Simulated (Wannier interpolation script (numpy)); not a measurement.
# Anomalous Hall conductivity of MnPt₃ by two programs

MnPt₃ in the cubic space group Pm3̄m; a = 3.900 Å. The same cell went through two programs with PBE and spin–orbit coupling: the unnamed code with norm-conserving potentials and a cutoff of 1040 eV, Quantum ESPRESSO with norm-conserving potentials and 1116 eV. Both sets of Wannier functions (4 × 4 × 4 k-points) were summed by one script, so the plot compares the states and their Wannier functions, not the sum. Counted along the magnetisation, which points along a face diagonal of the cube, with Fermi occupations at 300 K.

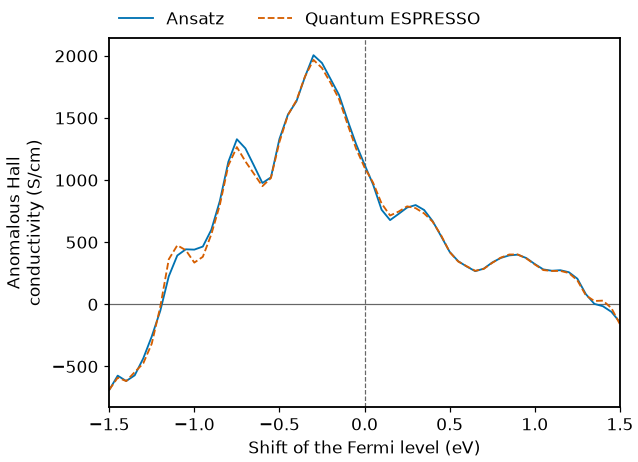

At the Fermi level the anomalous Hall conductivity is 1120 with the unnamed code and 1100 S/cm with Quantum ESPRESSO. Over the range shown the curves lie at most 137 S/cm apart, at −1.15 eV, or 7 % of the largest value. Impurity scattering (skew scattering, side jump) isn't included.

Unless a measurement is named, the values are calculated.

Wall times in the study that this comes from, which may hold more runs than are used here (PBE, spin-orbit, MnPt3, 4 atoms), on shared hosts:

| program | run | k-mesh | cutoff | hardware | wall time |
| --- | --- | --- | --- | --- | --- |
| Wannier interpolation script | sums over meshes up to 52×52×52 | 4×4×4 | 1040 eV | 8 threads of Arm Neoverse N1 | 7.4 min |
| Quantum ESPRESSO's pw.x | SCF | 6×6×6 | 1115.7 eV | 8 MPI ranks of Arm Neoverse N1 | 9.4 min |
| Quantum ESPRESSO's pw.x | states at fixed density | 4×4×4 | 1115.7 eV | 8 MPI ranks of Arm Neoverse N1 | 13 min |
| Wannier interpolation script | sums over meshes up to 52×52×52 | 4×4×4 | 1115.7 eV | 8 threads of Arm Neoverse N1 | 4.5 min |

Each time is that of one step. Some steps read the files of earlier runs, which need not all be listed here.
